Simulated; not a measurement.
# C2H6B2O: single points with varied inputs

Aim: run C2H6B2O under a spread of inputs, and see what each costs and gives.

Method: the settings change from run to run; program: unnamed code, Gaussian basis.

### 1 The molecule

The structure was relaxed beforehand with PBE0-D4 in a triple-zeta def2 set.

SMILES `BC(=C)BO`, 11 atoms, charge 0, spin multiplicity 1.

Atoms are counted from 1 here; the program's logs count them from 0.

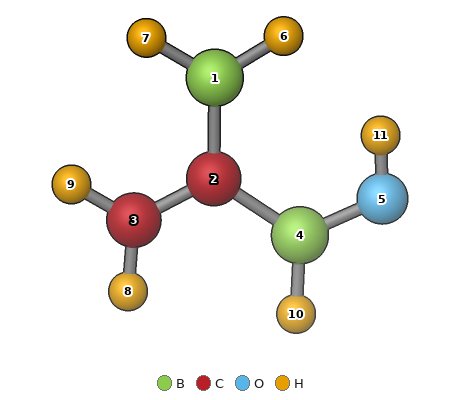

The structure; boron green, carbon red, oxygen blue, hydrogen amber; atoms are numbered from 1 in the order of the file.

### 2 revPBE0/cc-pVTZ-DK

Options: unrestricted orbitals, D3(BJ) with three-body dispersion, relativity set to none.

in.yaml reads:

```yaml
crystal:
  periodic: [false, false, false]
  atoms:
    - {symbol: B, position_ang: [-1.481809, -0.051845, -0.013411]}
    - {symbol: C, position_ang: [0.031210, -0.106650, 0.263784]}
    - {symbol: C, position_ang: [0.435323, -0.559813, 1.467043]}
    - {symbol: B, position_ang: [1.120237, 0.333271, -0.769861]}
    - {symbol: O, position_ang: [0.795634, 0.800422, -1.995096]}
    - {symbol: H, position_ang: [-1.918191, 0.342478, -1.064359]}
    - {symbol: H, position_ang: [-2.268163, -0.403910, 0.818497]}
    - {symbol: H, position_ang: [1.489830, -0.625804, 1.732557]}
    - {symbol: H, position_ang: [-0.272378, -0.880536, 2.229003]}
    - {symbol: H, position_ang: [2.292011, 0.272681, -0.513239]}
    - {symbol: H, position_ang: [-0.158404, 0.822705, -2.134417]}
basis:
  gaussian: {orbitals: cc-pVTZ-DK}
magnetization: {spin_polarized: true, initial_magnetization: 0}
hamiltonian: {xc: {name: revPBE0}, dispersion: d3bjatm, pseudopotentials: {relativity: none}}
output: {forces: true}
```

On the command line:

```
> dft run in.yaml --threads 2 --pin off --events-out ev --progress --plain --max-ram 4352MiB
```

The program printed (excerpt; [...] marks lines left out):

```text
Functional definition: revPBE0
  name "revPBE0"
  cite "Zhang & Yang, Phys. Rev. Lett. 80, 890 (1998) doi:10.1103/PhysRevLett.80.890"
  cite "Adamo & Barone, J. Chem. Phys. 110, 6158 (1999) doi:10.1063/1.478522"
  cite "Perdew, Burke & Ernzerhof, Phys. Rev. Lett. 77, 3865 (1996) doi:10.1103/PhysRevLett.77.3865"
[...]
1301 factors; their error is unknown
[...]
mean field -5570.87739852 eV, -204.7259683195 hartree, gradient 1.6e-5 eV, S^2 0.000000; 0 other end points of the search recorded, 0 dependent functions left out
[...]
reference -5570.87743714 eV, -204.7259697384 hartree; 18, 18 occupied and 216, 216 virtual orbitals, 1301 factors
WARN: the results are in doubt because the basis set is contracted for relativity, which is off
Total energy: -5571.33448871 eV, -204.7427660739 hartree
Atom 0 at    -1.481809    -0.051845    -0.013411 Å, force    -0.109610     0.003317    -0.018919 eV/Å
Atom 1 at     0.031210    -0.106650     0.263784 Å, force     0.004177     0.008023    -0.021088 eV/Å
Atom 2 at     0.435323    -0.559813     1.467043 Å, force     0.042513    -0.051529     0.136335 eV/Å
Atom 3 at     1.120237     0.333271    -0.769861 Å, force     0.077005    -0.019630     0.058593 eV/Å
Atom 4 at     0.795634     0.800422    -1.995096 Å, force    -0.109381     0.067271    -0.181721 eV/Å
Atom 5 at    -1.918191     0.342478    -1.064359 Å, force    -0.000837    -0.000466     0.001420 eV/Å
Atom 6 at    -2.268163    -0.403910     0.818497 Å, force    -0.004896    -0.000176     0.000653 eV/Å
Atom 7 at     1.489830    -0.625804     1.732557 Å, force    -0.014282    -0.000705     0.000081 eV/Å
Atom 8 at    -0.272378    -0.880536     2.229003 Å, force     0.012427     0.002932    -0.006322 eV/Å
Atom 9 at     2.292011     0.272681    -0.513239 Å, force     0.001735    -0.000973     0.002621 eV/Å
Atom 10 at    -0.158404     0.822705    -2.134417 Å, force     0.101149    -0.008065     0.028347 eV/Å
Dipole moment:    -0.159024    -0.110567     0.271218 e Å
In doubt: the basis set is contracted for relativity, which is off
```

It took 6 s on 2 threads of INTEL XEON PLATINUM 8581C at 2.10GHz, shared host; peak memory 0.69 GiB.

Largest force 0.223 eV/Å, dipole 1.60 D, ⟨S²⟩ 0.000. The log holds a warning on this run.

### 3 PBE0/def2-mTZVP

Options: charge +1, multiplicity 2, atoms shaken by 0.03 Å, a point charge of 1.00 e beside it, high accuracy.

in.yaml reads:

```yaml
crystal:
  periodic: [false, false, false]
  atoms:
    - {symbol: B, position_ang: [-1.460013, -0.085853, -0.012033]}
    - {symbol: C, position_ang: [0.054714, -0.096277, 0.279796]}
    - {symbol: C, position_ang: [0.400729, -0.532638, 1.434779]}
    - {symbol: B, position_ang: [1.164114, 0.346936, -0.804319]}
    - {symbol: O, position_ang: [0.792314, 0.793235, -1.952497]}
    - {symbol: H, position_ang: [-1.934315, 0.300221, -1.052441]}
    - {symbol: H, position_ang: [-2.216523, -0.410953, 0.814339]}
    - {symbol: H, position_ang: [1.515309, -0.631460, 1.750196]}
    - {symbol: H, position_ang: [-0.270240, -0.824179, 2.236710]}
    - {symbol: H, position_ang: [2.285246, 0.254094, -0.540333]}
    - {symbol: H, position_ang: [-0.142556, 0.804619, -2.110811]}
basis:
  gaussian: {orbitals: def2-mTZVP, point_charges: [{charge: 1.00, position_ang: [5.063, -0.869, 0.263]}]}
total_charge: 1
magnetization: {spin_polarized: true, initial_magnetization: 1}
hamiltonian: {xc: {name: PBE0}}
accuracy: high
```

Launched as before.

The program printed (excerpt; [...] marks lines left out):

```text
Functional definition: PBE0
  name "PBE0"
  cite "Adamo & Barone, J. Chem. Phys. 110, 6158 (1999) doi:10.1063/1.478522"
  cite "Perdew, Burke & Ernzerhof, Phys. Rev. Lett. 77, 3865 (1996) doi:10.1103/PhysRevLett.77.3865"
  parent pbe
[...]
2533 factors; integrals over basis functions are off by at most 3.7e-9 eV
[...]
mean field -5552.92106424 eV, -204.0660852057 hartree, gradient 2.8e-8 eV, S^2 0.754794; 4 other end points of the search recorded, 0 dependent functions left out
reference -5552.92106765 eV, -204.0660853310 hartree; 18, 17 occupied and 100, 101 virtual orbitals, 2533 factors
Total energy: -5552.92106765 eV, -204.0660853310 hartree
```

It took 11 s on 2 threads of INTEL XEON PLATINUM 8581C at 2.10GHz, shared host; peak memory 0.62 GiB.

⟨S²⟩ 0.755.

### 4 r2SCAN0/aug-cc-pVTZ

This run has D3(BJ) dispersion.

in.yaml reads:

```yaml
crystal:
  periodic: [false, false, false]
  atoms:
    - {symbol: B, position_ang: [-1.481809, -0.051845, -0.013411]}
    - {symbol: C, position_ang: [0.031210, -0.106650, 0.263784]}
    - {symbol: C, position_ang: [0.435323, -0.559813, 1.467043]}
    - {symbol: B, position_ang: [1.120237, 0.333271, -0.769861]}
    - {symbol: O, position_ang: [0.795634, 0.800422, -1.995096]}
    - {symbol: H, position_ang: [-1.918191, 0.342478, -1.064359]}
    - {symbol: H, position_ang: [-2.268163, -0.403910, 0.818497]}
    - {symbol: H, position_ang: [1.489830, -0.625804, 1.732557]}
    - {symbol: H, position_ang: [-0.272378, -0.880536, 2.229003]}
    - {symbol: H, position_ang: [2.292011, 0.272681, -0.513239]}
    - {symbol: H, position_ang: [-0.158404, 0.822705, -2.134417]}
basis:
  gaussian: {orbitals: aug-cc-pVTZ}
hamiltonian: {xc: {name: r2SCAN0}, dispersion: d3bj}
output: {forces: true}
```

The command is unchanged.

The program printed (excerpt; [...] marks lines left out):

```text
Warning: the engine holds no damping parameters fitted to this dispersion correction and functional, so the run takes those fitted to r2scan0 beside the three-body term, which d3bj leaves out (hamiltonian.dispersion, under Limitations)
Functional definition: r2SCAN0
  name "r2SCAN0"
  cite "Bursch, Neugebauer, Ehlert & Grimme, J. Chem. Phys. 156, 134105 (2022) doi:10.1063/5.0086040"
  cite "Furness, Kaplan, Ning, Perdew & Sun, J. Phys. Chem. Lett. 11, 8208 (2020) doi:10.1021/acs.jpclett.0c02405"
  cite "Furness, Kaplan, Ning, Perdew & Sun, J. Phys. Chem. Lett. 11, 9248 (2020) doi:10.1021/acs.jpclett.0c03077"
  parent r2scan
[...]
1467 factors; their error is unknown
[...]
mean field -5569.69360608 eV, -204.6824647494 hartree, gradient 6.2e-5 eV, S^2 0.000000; 0 other end points of the search recorded, 0 dependent functions left out
[...]
reference -5569.69362323 eV, -204.6824653798 hartree; 18, 18 occupied and 350, 350 virtual orbitals, 1467 factors
Total energy: -5569.75948941 eV, -204.6848859171 hartree
Atom 0 at    -1.481809    -0.051845    -0.013411 Å, force    -0.087059    -0.000565    -0.006933 eV/Å
Atom 1 at     0.031210    -0.106650     0.263784 Å, force     0.061260    -0.049150     0.131513 eV/Å
Atom 2 at     0.435323    -0.559813     1.467043 Å, force    -0.007711     0.012320    -0.032556 eV/Å
Atom 3 at     1.120237     0.333271    -0.769861 Å, force     0.060284     0.010860    -0.020707 eV/Å
Atom 4 at     0.795634     0.800422    -1.995096 Å, force    -0.330337    -0.039214     0.071996 eV/Å
Atom 5 at    -1.918191     0.342478    -1.064359 Å, force     0.057664    -0.043398     0.116841 eV/Å
Atom 6 at    -2.268163    -0.403910     0.818497 Å, force     0.094367     0.039655    -0.092502 eV/Å
Atom 7 at     1.489830    -0.625804     1.732557 Å, force    -0.180360     0.013915    -0.052661 eV/Å
Atom 8 at    -0.272378    -0.880536     2.229003 Å, force     0.119576     0.057357    -0.136791 eV/Å
Atom 9 at     2.292011     0.272681    -0.513239 Å, force    -0.127471     0.003122    -0.019006 eV/Å
Atom 10 at    -0.158404     0.822705    -2.134417 Å, force     0.339785    -0.004902     0.040808 eV/Å
Dipole moment:    -0.165443    -0.120308     0.295576 e Å
```

It took 13 s on 2 threads of INTEL XEON PLATINUM 8581C at 2.10GHz, shared host; peak memory 1.5 GiB.

Largest force 0.342 eV/Å, dipole 1.73 D.

### 5 PBEsol/cc-pVTZ-DK

Options: charge -1, multiplicity 2, density fitting with def2-universal-jkfit, high accuracy.

Changes to in.yaml since step 4:

```diff
@@ -15,4 +15,7 @@
 basis:
-  gaussian: {orbitals: aug-cc-pVTZ}
-hamiltonian: {xc: {name: r2SCAN0}, dispersion: d3bj}
+  gaussian: {orbitals: cc-pVTZ-DK, fitting: {mean_field: def2-universal-jkfit}}
+total_charge: -1
+magnetization: {spin_polarized: true, initial_magnetization: 1}
+hamiltonian: {xc: {name: PBEsol}}
+accuracy: high
 output: {forces: true}
```

The command is unchanged.

The program printed (excerpt; [...] marks lines left out):

```text
Functional definition: PBEsol
  name "PBEsol"
  cite "Perdew et al., Phys. Rev. Lett. 100, 136406 (2008) doi:10.1103/PhysRevLett.100.136406"
  cite "Perdew, Burke & Ernzerhof, Phys. Rev. Lett. 77, 3865 (1996) doi:10.1103/PhysRevLett.77.3865"
  parent pbesol
[...]
485 factors; integrals over basis functions are off by at most 9.6e-1 eV
[...]
mean field -5545.63954975 eV, -203.7984944836 hartree, gradient 4.6e-8 eV, S^2 0.758420; 1 other end points of the search recorded, 0 dependent functions left out
[...]
reference -5545.63955373 eV, -203.7984946300 hartree; 19, 18 occupied and 215, 216 virtual orbitals, 485 factors
Total energy: -5545.63955373 eV, -203.7984946300 hartree
Relativity: scalar
Atom 0 at    -1.481809    -0.051845    -0.013411 Å, force     1.042646     0.198369    -0.418026 eV/Å
Atom 1 at     0.031210    -0.106650     0.263784 Å, force    -1.023074     0.669652    -1.812749 eV/Å
Atom 2 at     0.435323    -0.559813     1.467043 Å, force     1.050243    -0.623583     1.697828 eV/Å
Atom 3 at     1.120237     0.333271    -0.769861 Å, force    -1.277900    -0.512466     1.203407 eV/Å
Atom 4 at     0.795634     0.800422    -1.995096 Å, force     0.868513     0.503484    -1.215425 eV/Å
Atom 5 at    -1.918191     0.342478    -1.064359 Å, force    -0.244385     0.223032    -0.595536 eV/Å
Atom 6 at    -2.268163    -0.403910     0.818497 Å, force    -0.399855    -0.152732     0.357294 eV/Å
Atom 7 at     1.489830    -0.625804     1.732557 Å, force     0.449640    -0.053802     0.178011 eV/Å
Atom 8 at    -0.272378    -0.880536     2.229003 Å, force    -0.229573    -0.127680     0.308285 eV/Å
Atom 9 at     2.292011     0.272681    -0.513239 Å, force     0.545245     0.026852    -0.021588 eV/Å
Atom 10 at    -0.158404     0.822705    -2.134417 Å, force    -0.781500    -0.151125     0.318498 eV/Å
Dipole moment:     0.436348     0.126079    -0.282465 e Å
```

Wall time 8 s (2 threads of INTEL XEON PLATINUM 8581C at 2.10GHz, shared host); peak memory 0.41 GiB.

Largest force 2.187 eV/Å, ⟨S²⟩ 0.758.

### 6 B97/def2-SVPD

This run has multiplicity 3, restricted open-shell orbitals, the search for lower states set to off.

Changes to in.yaml since step 5:

```diff
@@ -15,7 +15,6 @@
 basis:
-  gaussian: {orbitals: cc-pVTZ-DK, fitting: {mean_field: def2-universal-jkfit}}
-total_charge: -1
-magnetization: {spin_polarized: true, initial_magnetization: 1}
-hamiltonian: {xc: {name: PBEsol}}
-accuracy: high
+  gaussian: {orbitals: def2-SVPD}
+magnetization: {spin_polarized: false, initial_magnetization: 2}
+hamiltonian: {xc: {name: B97}}
+scf: {lower_state_search: off}
 output: {forces: true}
```

Same command.

The program printed (excerpt; [...] marks lines left out):

```text
Functional definition: B97
  name "B97"
  cite "Becke, J. Chem. Phys. 107, 8554 (1997) doi:10.1063/1.475007"
[...]
      + integral(e_c_pw_opposite_spin*poly(b97_u_opposite, cos0, cos1, cos2))
[...]
1225 factors; their error is unknown
[...]
mean field -5562.36713842 eV, -204.4132220290 hartree, gradient 2.3e-6 eV, S^2 2.000000; 0 other end points of the search recorded, 0 dependent functions left out
[...]
reference -5562.36717206 eV, -204.4132232654 hartree; 19, 17 occupied and 132, 134 virtual orbitals, 1225 factors
Total energy: -5562.36717206 eV, -204.4132232654 hartree
Atom 0 at    -1.481809    -0.051845    -0.013411 Å, force    -0.279231     0.265417    -0.711430 eV/Å
Atom 1 at     0.031210    -0.106650     0.263784 Å, force    -2.488344     2.196515    -5.872197 eV/Å
Atom 2 at     0.435323    -0.559813     1.467043 Å, force     2.676681    -2.544800     6.796859 eV/Å
Atom 3 at     1.120237     0.333271    -0.769861 Å, force     0.119197     0.128604    -0.327037 eV/Å
Atom 4 at     0.795634     0.800422    -1.995096 Å, force     0.059656     0.072792    -0.179178 eV/Å
Atom 5 at    -1.918191     0.342478    -1.064359 Å, force     0.000995     0.082069    -0.208182 eV/Å
Atom 6 at    -2.268163    -0.403910     0.818497 Å, force    -0.109025    -0.073427     0.176372 eV/Å
Atom 7 at     1.489830    -0.625804     1.732557 Å, force     0.191019    -0.046234     0.134911 eV/Å
Atom 8 at    -0.272378    -0.880536     2.229003 Å, force    -0.070252    -0.075276     0.185861 eV/Å
Atom 9 at     2.292011     0.272681    -0.513239 Å, force     0.151655    -0.017033     0.056466 eV/Å
Atom 10 at    -0.158404     0.822705    -2.134417 Å, force    -0.252352     0.011374    -0.052445 eV/Å
Dipole moment:     0.026445    -0.082853     0.216978 e Å
Checks for a lower state left out: stability, starts, cluster_reference, orbital_swaps, neighbouring_geometries, increment
```

Wall time 7.5 s (2 threads of INTEL XEON PLATINUM 8581C at 2.10GHz, shared host); peak memory 0.41 GiB.

Largest force 7.735 eV/Å, dipole 1.12 D.

[end of part 1 of 2]

Hardware used for the timed runs behind this: 2 threads of Intel Xeon Platinum 8581C. The machines were shared with other jobs. The program was a development build.
